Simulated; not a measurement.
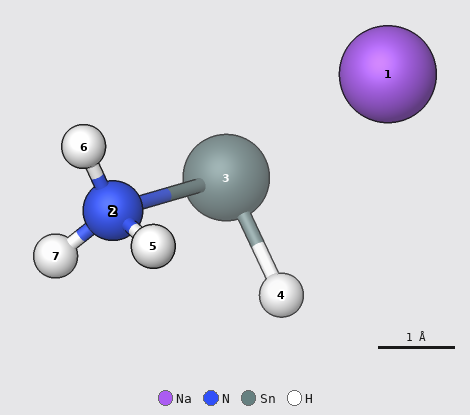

*The structure as given in the input (ball-and-stick view, seen at a tilt; atoms are numbered from 1 in the order of the input). Sticks mark near contacts.*

Bond lengths as drawn: H–N 1.01 Å, H–Sn 1.79 Å and N–Sn 2.44 Å.

Single-point calculation, with input and output: NaSnNH4

The run: single-point calculation of NaSnNH4. Method and program: RKS PBE0-D4/def2-TZVPP.

The geometry comes from this level: PBE0-D4/def2-TZVP.

### Input file
```yaml
crystal:
  periodic: [false, false, false]
  atoms:
    - {symbol: Na, position_ang: [-2.606324, -1.478672, 1.108336]}
    - {symbol: N, position_ang: [0.611905, 0.680913, -0.123036]}
    - {symbol: Sn, position_ang: [0.340493, -1.704238, 0.289873]}
    - {symbol: H, position_ang: [-0.231303, -1.715080, -1.407098]}
    - {symbol: H, position_ang: [-0.125997, 0.967231, -0.752538]}
    - {symbol: H, position_ang: [0.548626, 1.230032, 0.724196]}
    - {symbol: H, position_ang: [1.505401, 0.860637, -0.563582]}
basis:
  gaussian: {orbitals: def2-TZVPP}
hamiltonian: {xc: pbe0, dispersion: d4}
output: {orbitals: {seedname: orbitals}}
```

Hardware: 2 threads of Intel Xeon @ 2.50GHz, 31 GiB of memory available, shared host.

Launch command:
```bash
dft run in.yaml --threads 2 --pin off --events-out ev --progress --plain --max-ram 4352MiB
```

### What the program printed
```
Functional definition: PBE0
  name "PBE0"
  cite "Adamo & Barone, J. Chem. Phys. 110, 6158 (1999) doi:10.1063/1.478522"
  cite "Perdew, Burke & Ernzerhof, Phys. Rev. Lett. 77, 3865 (1996) doi:10.1103/PhysRevLett.77.3865"
  parent pbe
  parameter a = 0.25
  parameter kappa = 0.804
  parameter beta = 0.06672455060314922
  exchange = (1 - a)*pbe_x(kappa = kappa, mu = beta*pi^2/3) + a*exact_x
  correlation = pbe_c(beta = beta)
1138 factors; their error is unknown
mean field evaluation 1: about -11793.2352 eV, gradient 5.2e1 eV
mean field evaluation 2: about -11784.9781 eV, gradient 7.5e1 eV
mean field evaluation 4: about -11799.0363 eV, gradient 4.3e0 eV
mean field evaluation 8: about -11799.1880 eV, gradient 2.9e-1 eV
mean field evaluation 16: about -11799.1881 eV, gradient 4.0e-5 eV
mean field -11799.18807680 eV, -433.6121640456 hartree, gradient 4.0e-5 eV, S^2 0.000000; 0 other end points of the search recorded, 0 dependent functions left out
reference -11799.18811801 eV, -433.6121655600 hartree; 22, 22 occupied and 147, 147 virtual orbitals, 1138 factors
Total energy: -11799.29631438 eV, -433.6161417030 hartree
```

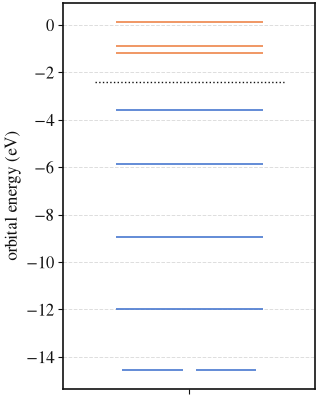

*Orbital energies near the frontier; the dotted line parts filled from empty levels, and levels within 0.02 eV of each other stand side by side.*

Highest filled −3.60 eV, lowest empty −1.20 eV, 2.40 eV apart.

### Summary

| quantity | value |
| --- | --- |
| outcome | converged |
| total energy | −11799.2963 eV |
| mean-field energy | −11799.1881 eV |
| dispersion energy | −0.1082 eV |
| SCF solution under orbital rotations | stable |
| HOMO | −3.60 eV |
| LUMO | −1.20 eV |
| wall time | 4.4 s (CPU time 8.3 s) |
| peak memory | 0.34 GiB |
